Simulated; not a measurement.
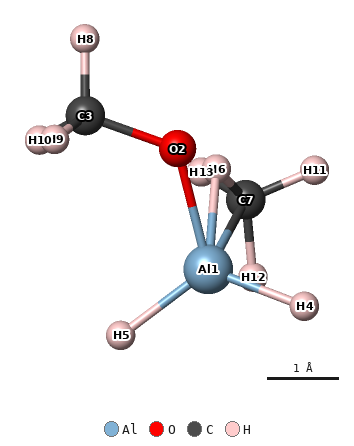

The structure as given in the input (ball-and-stick view, seen at a tilt; atoms are numbered from 1 in the order of the input). Sticks mark near contacts. Bond lengths as drawn: Al–C 2.23 Å, Al–H 1.59 to 1.74 Å, Al–O 1.81 Å, C–H 1.07 to 1.14 Å and C–O 1.40 Å.

**C$_{2}$H$_{9}$AlO: geometry relaxation (part 1 of 2)**

The run: geometry relaxation of C$_{2}$H$_{9}$AlO. Method and program: RKS PBE0-D4/def2-TZVP.

The geometry is a transition state displaced along its imaginary mode. The reaction was set up to form Al1–C7 and O2–H6 and to break Al1–O2 and H6–C7 (atoms counted from 1 in the order of the input); sticks are drawn by distance alone. Figures and captions count atoms from 1; the log counts them from 0 in places.

The input:
```yaml
crystal:
  periodic: [false, false, false]
  atoms:
    - {symbol: Al, position_ang: [-0.936785, -0.176667, 0.912519]}
    - {symbol: O, position_ang: [0.521727, 0.814764, 0.498608]}
    - {symbol: C, position_ang: [0.525118, 1.861453, -0.431814]}
    - {symbol: H, position_ang: [-1.013487, -0.723655, 2.409939]}
    - {symbol: H, position_ang: [-2.220569, 0.164970, 0.043026]}
    - {symbol: H, position_ang: [0.500024, -0.594105, 0.017695]}
    - {symbol: C, position_ang: [0.275364, -1.656611, -0.242674]}
    - {symbol: H, position_ang: [1.553431, 2.149305, -0.669481]}
    - {symbol: H, position_ang: [0.010458, 2.739295, -0.018428]}
    - {symbol: H, position_ang: [0.022768, 1.592233, -1.375519]}
    - {symbol: H, position_ang: [0.996483, -2.210318, 0.315459]}
    - {symbol: H, position_ang: [-0.715199, -2.221755, -0.141475]}
    - {symbol: H, position_ang: [0.480666, -1.739009, -1.317853]}
basis:
  gaussian: {orbitals: def2-TZVP}
hamiltonian: {xc: pbe0, dispersion: d4}
relax: {f_tol: 0.005, max_steps: 200}
```

Command:
```bash
dft run in.yaml --threads 4 --pin off --events-out ev --progress --plain --max-ram 9574MiB
```

Output:
```
Functional definition: PBE0
  name "PBE0"
  cite "Adamo & Barone, J. Chem. Phys. 110, 6158 (1999) doi:10.1063/1.478522"
  cite "Perdew, Burke & Ernzerhof, Phys. Rev. Lett. 77, 3865 (1996) doi:10.1103/PhysRevLett.77.3865"
  parent pbe
  parameter a = 0.25
  parameter kappa = 0.804
  parameter beta = 0.06672455060314922
  exchange = (1 - a)*pbe_x(kappa = kappa, mu = beta*pi^2/3) + a*exact_x
  correlation = pbe_c(beta = beta)
1186 factors; their error is unknown
mean field evaluation 1: about -10849.5136 eV, gradient 6.5e1 eV
mean field evaluation 2: about -10841.6331 eV, gradient 9.0e1 eV
mean field evaluation 4: about -10858.1058 eV, gradient 4.0e0 eV
mean field evaluation 8: about -10858.1400 eV, gradient 4.5e-2 eV
mean field evaluation 16: about -10858.1456 eV, gradient 1.1e-5 eV
mean field -10858.14556952 eV, -399.0294897646 hartree, gradient 1.1e-5 eV, S^2 0.000000; 0 other end points of the search recorded, 0 dependent functions left out
the calculation of the forces begins
reference -10858.14560712 eV, -399.0294911462 hartree; 21, 21 occupied and 163, 163 virtual orbitals, 1186 factors
relax step   1: F+E_penalty+E_count = -10858.32817357 eV  Δ(F+E_penalty+E_count) = +0.000e0 eV  max|allowed force component| = 2.359e0 eV/Å  Δτ_max = 0.0000 Å  (27 SCF iters, accepted)
these checks for a lower state are left out or cut short: starts, cluster_reference, orbital_swaps, neighbouring_geometries, increment
1186 factors; their error is unknown
mean field -10858.51549921 eV, -399.0430844297 hartree, gradient 8.2e-6 eV, S^2 0.000000; 0 other end points of the search recorded, 0 dependent functions left out
[... from here on the field's lines of each further geometry are left out, up to the last ...]
relax step   2: F+E_penalty+E_count = -10858.69536972 eV  Δ(F+E_penalty+E_count) = -3.672e-1 eV  max|allowed force component| = 1.230e0 eV/Å  Δτ_max = 0.1797 Å  (30 SCF iters, accepted)
relax step   3: F+E_penalty+E_count = -10859.07026077 eV  Δ(F+E_penalty+E_count) = -3.749e-1 eV  max|allowed force component| = 1.509e0 eV/Å  Δτ_max = 0.1929 Å  (29 SCF iters, accepted)
relax step   4: F+E_penalty+E_count = -10859.28503133 eV  Δ(F+E_penalty+E_count) = -2.148e-1 eV  max|allowed force component| = 5.400e-1 eV/Å  Δτ_max = 0.1949 Å  (28 SCF iters, accepted)
relax step   5: F+E_penalty+E_count = -10859.30199680 eV  Δ(F+E_penalty+E_count) = -1.697e-2 eV  max|allowed force component| = 7.433e-1 eV/Å  Δτ_max = 0.2000 Å  (29 SCF iters, accepted)
relax step   6: F+E_penalty+E_count = -10859.33805380 eV  Δ(F+E_penalty+E_count) = -3.606e-2 eV  max|allowed force component| = 2.629e-1 eV/Å  Δτ_max = 0.1399 Å  (28 SCF iters, accepted)
relax step   7: F+E_penalty+E_count = -10859.34256863 eV  Δ(F+E_penalty+E_count) = -4.515e-3 eV  max|allowed force component| = 1.854e-1 eV/Å  Δτ_max = 0.0463 Å  (28 SCF iters, accepted)
relax step   8: F+E_penalty+E_count = -10859.35047099 eV  Δ(F+E_penalty+E_count) = -7.902e-3 eV  max|allowed force component| = 9.056e-2 eV/Å  Δτ_max = 0.0786 Å  (28 SCF iters, accepted)
relax step   9: F+E_penalty+E_count = -10859.35360435 eV  Δ(F+E_penalty+E_count) = -3.133e-3 eV  max|allowed force component| = 8.985e-2 eV/Å  Δτ_max = 0.0765 Å  (28 SCF iters, accepted)
relax step  10: F+E_penalty+E_count = -10859.35424649 eV  Δ(F+E_penalty+E_count) = -6.421e-4 eV  max|allowed force component| = 2.579e-1 eV/Å  Δτ_max = 0.1182 Å  (27 SCF iters, accepted)
relax step  11: F+E_penalty+E_count = -10859.35801121 eV  Δ(F+E_penalty+E_count) = -3.765e-3 eV  max|allowed force component| = 4.994e-2 eV/Å  Δτ_max = 0.0205 Å  (29 SCF iters, accepted)
relax step  12: F+E_penalty+E_count = -10859.35945534 eV  Δ(F+E_penalty+E_count) = -1.444e-3 eV  max|allowed force component| = 3.520e-2 eV/Å  Δτ_max = 0.0559 Å  (29 SCF iters, accepted)
relax step  13: F+E_penalty+E_count = -10859.36065208 eV  Δ(F+E_penalty+E_count) = -1.197e-3 eV  max|allowed force component| = 1.505e-1 eV/Å  Δτ_max = 0.1070 Å  (28 SCF iters, accepted)
relax step  14: F+E_penalty+E_count = -10859.36240042 eV  Δ(F+E_penalty+E_count) = -1.748e-3 eV  max|allowed force component| = 8.196e-2 eV/Å  Δτ_max = 0.0265 Å  (29 SCF iters, accepted)
relax step  15: F+E_penalty+E_count = -10859.36361195 eV  Δ(F+E_penalty+E_count) = -1.212e-3 eV  max|allowed force component| = 2.107e-2 eV/Å  Δτ_max = 0.0435 Å  (28 SCF iters, accepted)
relax step  16: F+E_penalty+E_count = -10859.36405024 eV  Δ(F+E_penalty+E_count) = -4.383e-4 eV  max|allowed force component| = 9.689e-2 eV/Å  Δτ_max = 0.0918 Å  (28 SCF iters, accepted)
relax step  17: F+E_penalty+E_count = -10859.36473685 eV  Δ(F+E_penalty+E_count) = -6.866e-4 eV  max|allowed force component| = 2.596e-2 eV/Å  Δτ_max = 0.0134 Å  (29 SCF iters, accepted)
relax step  18: F+E_penalty+E_count = -10859.36488365 eV  Δ(F+E_penalty+E_count) = -1.468e-4 eV  max|allowed force component| = 1.860e-3 eV/Å  Δτ_max = 0.0141 Å  (29 SCF iters, accepted)
relax step  19: F+E_penalty+E_count = -10859.36499772 eV  Δ(F+E_penalty+E_count) = -1.141e-4 eV  max|allowed force component| = 6.491e-3 eV/Å  Δτ_max = 0.0296 Å  (28 SCF iters, accepted)
relax step  20: F+E_penalty+E_count = -10859.36495329 eV  Δ(F+E_penalty+E_count) = +4.443e-5 eV  max|allowed force component| = 1.522e-2 eV/Å  Δτ_max = 0.0320 Å  (29 SCF iters, rejected (line search))
relax step  21: F+E_penalty+E_count = -10859.36503311 eV  Δ(F+E_penalty+E_count) = -3.539e-5 eV  max|allowed force component| = 2.767e-3 eV/Å  Δτ_max = 0.0157 Å  (29 SCF iters, accepted)
the calculation of the forces begins
reference -10859.20113761 eV, -399.0682811763 hartree; 21, 21 occupied and 163, 163 virtual orbitals, 1186 factors
relax step  22: F+E_penalty+E_count = -10859.36504418 eV  Δ(F+E_penalty+E_count) = -1.107e-5 eV  max|allowed force component| = 2.628e-3 eV/Å  Δτ_max = 0.0144 Å  (29 SCF iters, accepted)
```

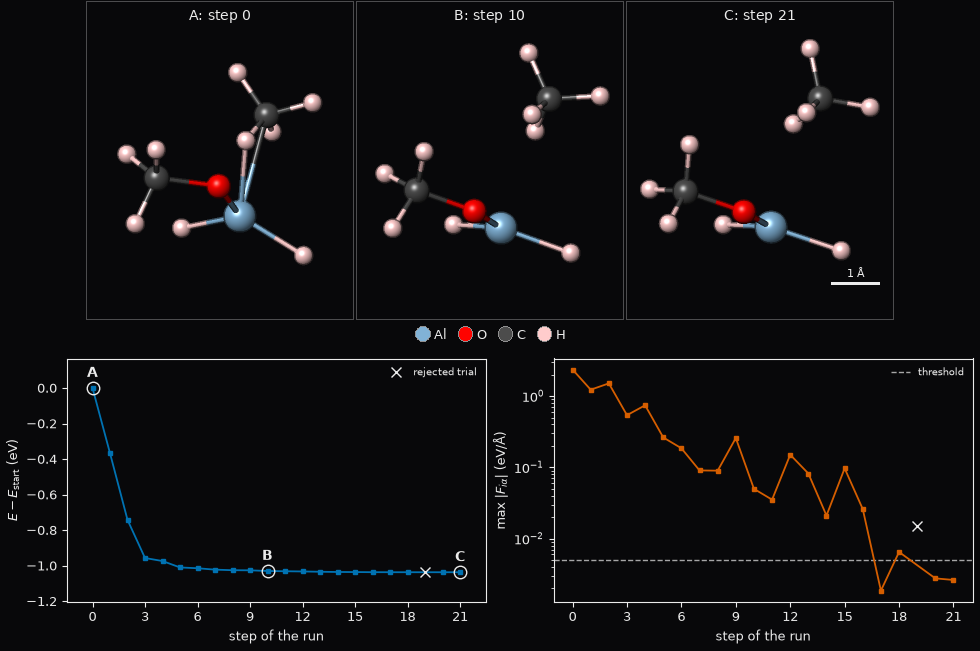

Frames of the relaxation (ball-and-stick view, seen at a tilt) above the curves, on which the letters mark them (the first geometry is step 0 here and step 1 in the log).

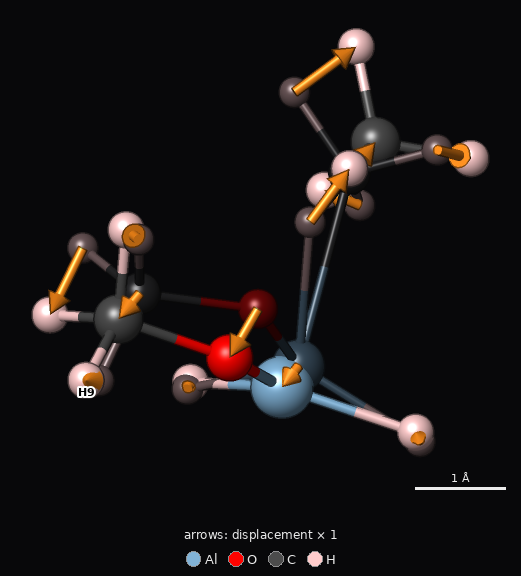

Start (faint) and end (solid) with the displacements as orange arrows, at true length (ball-and-stick view, seen at a tilt). The two geometries are laid on each other by the best rigid fit. The atom that moves furthest after the best rigid fit is H13 (0.87 Å). Largest moves by element: H 0.87 Å, O 0.63 Å, C 0.47 Å, Al 0.33 Å. Among the contacts that change: Al1–H6 1.743 → 2.606 Å, Al1–C7 2.235 → 2.968 Å, Al1–O2 1.811 → 1.692 Å, C7–H12 1.145 → 1.095 Å. Bonds break: Al1–C7 (2.23 → 2.97 Å), Al1–H6 (1.74 → 2.61 Å). Among the angles that change: H6–C7–H12 128.5° → 111.7°, Al1–O2–C3 124.2° → 132.7°, H6–C7–H11 103.6° → 109.5°. The energy falls by 1.037 eV in 21 geometry steps. The largest force component goes from 2.4 to 0.0026 eV/Å. The line search rejected the trial step at point 19 (counted from 0) and went back. (Atoms are counted from 1 in the order of the input.)

```
1186 factors; their error is unknown
mean field -10859.20109898 eV, -399.0682797565 hartree, gradient 4.7e-5 eV, S^2 0.000000; 1 other end points of the search recorded, 0 dependent functions left out
the calculation of the forces begins
reference -10859.20113761 eV, -399.0682811763 hartree; 21, 21 occupied and 163, 163 virtual orbitals, 1186 factors
Total energy: -10859.36508281 eV, -399.0743060512 hartree
Atom 0 at    -0.998557     0.141681     0.997180 Å, force     0.002628    -0.001523    -0.000626 eV/Å
Atom 1 at     0.187951     1.305168     0.679661 Å, force    -0.001675     0.000326    -0.000953 eV/Å
Atom 2 at     0.373074     2.208337    -0.369152 Å, force     0.000482     0.001006     0.000575 eV/Å
Atom 3 at    -0.846487    -0.667614     2.342010 Å, force    -0.000386     0.000657     0.000418 eV/Å
Atom 4 at    -2.251624     0.056003     0.027828 Å, force    -0.000800     0.000405     0.000622 eV/Å
Atom 5 at     0.971091    -1.152049    -0.115562 Å, force    -0.002449    -0.001802     0.000480 eV/Å
Atom 6 at     0.444942    -2.085781    -0.331352 Å, force     0.002602     0.001665     0.002120 eV/Å
Atom 7 at     1.282762     1.962169    -0.928882 Å, force    -0.001488     0.000459     0.000999 eV/Å
Atom 8 at     0.488801     3.223603     0.024808 Å, force     0.000011    -0.001267    -0.001117 eV/Å
Atom 9 at    -0.467209     2.213599    -1.076249 Å, force     0.001516     0.000254     0.000229 eV/Å
Atom 10 at     0.589694    -2.783744     0.491075 Å, force    -0.000890     0.001119    -0.001587 eV/Å
Atom 11 at    -0.625913    -1.920833    -0.487998 Å, force     0.001142    -0.000312    -0.000274 eV/Å
Atom 12 at     0.851474    -2.500639    -1.253367 Å, force    -0.000692    -0.000988    -0.000887 eV/Å
Dipole moment:     0.050203    -0.087620    -0.250363 e Å
```

Trajectory as extended XYZ (Å, eV, eV/Å), 22 frames, from step=1 to step=22:
```
13
Properties=species:S:1:pos:R:3:forces:R:3 step=1 energy=-10858.32817
Al   -0.9368   -0.1767    0.9125    0.0764   0.9826   0.3413
O     0.5217    0.8148    0.4986   -0.7040   0.9071   0.7263
C     0.5251    1.8615   -0.4318   -0.1616   0.1489   0.1359
H    -1.0135   -0.7237    2.4099    0.0678  -0.0423  -0.2465
H    -2.2206    0.1650    0.0430    0.0149  -0.0919  -0.0139
H     0.5000   -0.5941    0.0177    0.4126  -0.0757  -0.6412
C     0.2754   -1.6566   -0.2427   -1.3824  -2.3588  -0.9931
H     1.5534    2.1493   -0.6695    0.0200  -0.0077   0.0336
H     0.0105    2.7393   -0.0184    0.0617   0.0442  -0.1586
H     0.0228    1.5922   -1.3755    0.0290   0.0011   0.0754
H     0.9965   -2.2103    0.3155    0.5526  -0.6322   0.3386
H    -0.7152   -2.2218   -0.1415    0.9468   0.9709   0.1723
H     0.4807   -1.7390   -1.3179    0.0661   0.1535   0.2299
13
Properties=species:S:1:pos:R:3:forces:R:3 step=2 energy=-10858.69537
Al   -0.9210   -0.1366    0.8725    0.3116   0.8805   0.2743
O     0.5086    0.8815    0.5014   -0.8291   0.4236   0.4552
C     0.5166    1.9485   -0.4076   -0.0248  -0.0104  -0.0060
H    -0.9648   -0.7665    2.3263   -0.0029  -0.0003  -0.0737
H    -2.2075    0.1415   -0.0147    0.0222  -0.0649  -0.0153
H     0.5299   -0.6382   -0.0647    0.1224  -1.2298  -0.4414
C     0.2717   -1.7512   -0.2300   -0.3382  -0.5721  -0.5173
H     1.5494    2.2393   -0.6234    0.0040   0.0126   0.0209
H    -0.0051    2.8267   -0.0080    0.0185   0.0154  -0.0192
H     0.0368    1.6846   -1.3630    0.0157   0.0348   0.0354
H     1.0088   -2.3205    0.3253    0.0913  -0.1058   0.0910
H    -0.7316   -2.2061   -0.0061    0.5993   0.5864  -0.0054
H     0.4082   -1.9032   -1.3080    0.0099   0.0300   0.2014
13
Properties=species:S:1:pos:R:3:forces:R:3 step=3 energy=-10859.07026
Al   -0.8850   -0.0578    0.8830    0.1447   0.6113   0.0946
O     0.4605    0.9973    0.5433   -0.5531   0.1955   0.2181
C     0.4860    2.0480   -0.3849    0.1330  -0.0990  -0.0532
H    -0.9287   -0.7403    2.3080    0.0420  -0.0256  -0.0270
H    -2.1684    0.1112   -0.0418    0.0414  -0.0574   0.0076
H     0.6155   -0.7810   -0.1404   -0.1955  -1.5092  -0.2106
C     0.2881   -1.8814   -0.2599    0.2116   0.4777   0.0571
H     1.5263    2.3321   -0.5776   -0.0274   0.0208  -0.0035
H    -0.0401    2.9385   -0.0218   -0.0138  -0.0131   0.0515
H     0.0340    1.7663   -1.3475   -0.0010   0.0243   0.0295
H     0.9671   -2.5032    0.3389   -0.2194   0.2184  -0.1621
H    -0.7601   -2.1349    0.0284    0.5500   0.1893  -0.1974
H     0.4049   -2.0950   -1.3277   -0.1125  -0.0330   0.1954
13
Properties=species:S:1:pos:R:3:forces:R:3 step=4 energy=-10859.28503
Al   -0.8972    0.0762    0.9271   -0.2973  -0.2013   0.1354
O     0.3813    1.1496    0.6357    0.0220   0.4095  -0.1397
C     0.4678    2.1305   -0.3659    0.0830  -0.0264   0.0209
H    -0.8917   -0.7213    2.2927    0.0315   0.0567  -0.0061
H    -2.1530    0.1052   -0.0507    0.0533   0.0222   0.0266
H     0.6655   -0.9525   -0.1950   -0.0131  -0.4290  -0.0314
C     0.3128   -1.9998   -0.2972   -0.2032   0.1825   0.2422
H     1.5198    2.3860   -0.5372   -0.0543  -0.0048   0.0139
H    -0.0587    3.0485   -0.0728    0.0538  -0.0543  -0.0104
H     0.0443    1.7961   -1.3254    0.0142   0.0087   0.0897
H     0.9590   -2.6359    0.3182   -0.1725   0.1304  -0.1748
H    -0.7423   -2.1373    0.0265    0.5400   0.0105  -0.2233
H     0.3926   -2.2454   -1.3560   -0.0574  -0.1044   0.0570
13
Properties=species:S:1:pos:R:3:forces:R:3 step=5 energy=-10859.30200
Al   -0.9014    0.0858    0.9365    0.1448   0.7433   0.1595
O     0.2793    1.3069    0.7055   -0.2126  -0.4896   0.1131
C     0.4505    2.2112   -0.3400    0.0142   0.0333  -0.1223
H    -0.8637   -0.6113    2.3402    0.0707  -0.2093   0.0539
H    -2.1655    0.1425   -0.0042   -0.0499  -0.1743  -0.1691
H     0.7357   -1.0871   -0.2881    0.0257  -0.0076  -0.0130
C     0.3332   -2.1061   -0.3443   -0.0702  -0.0545   0.0934
H     1.5127    2.4456   -0.4593    0.0360  -0.0021  -0.0222
H    -0.0755    3.1513   -0.1410   -0.0161   0.0279   0.0146
H     0.0808    1.8201   -1.2977    0.0062   0.0490  -0.0272
H     0.9365   -2.7505    0.2950   -0.0229   0.0479  -0.0201
H    -0.7137   -2.1754   -0.0207    0.1006   0.0067  -0.0672
H     0.3913   -2.4331   -1.3817   -0.0265   0.0292   0.0068
13
Properties=species:S:1:pos:R:3:forces:R:3 step=6 energy=-10859.33805
Al   -0.9857    0.1736    1.0053    0.1968   0.1017  -0.0093
O     0.2785    1.2815    0.7046   -0.2629  -0.1450  -0.0050
C     0.4467    2.1883   -0.3483   -0.0124   0.1049  -0.0746
H    -0.8948   -0.6288    2.3719   -0.0273   0.0705  -0.1235
H    -2.2174    0.1402   -0.0078    0.0901  -0.0157   0.0944
H     0.8132   -1.1009   -0.2956   -0.0307   0.0903   0.0348
C     0.3718   -2.0974   -0.3570   -0.0701  -0.0624   0.0292
H     1.5179    2.3547   -0.5290   -0.1368  -0.0322   0.0248
H    -0.0087    3.1612   -0.1041    0.0997  -0.1398  -0.0544
H    -0.0055    1.8347   -1.2908    0.0660   0.0602   0.1464
H     0.9267   -2.7599    0.3060   -0.0212  -0.0208  -0.0359
H    -0.6865   -2.1129   -0.0643    0.1277   0.0235  -0.0593
H     0.4438   -2.4344   -1.3909   -0.0188  -0.0351   0.0323
```

Time and hardware: a run of the PBE0-D4/def2-TZVP calculation behind this (13 atoms in its input) took 85 s of wall time on 4 threads of Arm Neoverse N1. The host was shared, and the program was a development build.
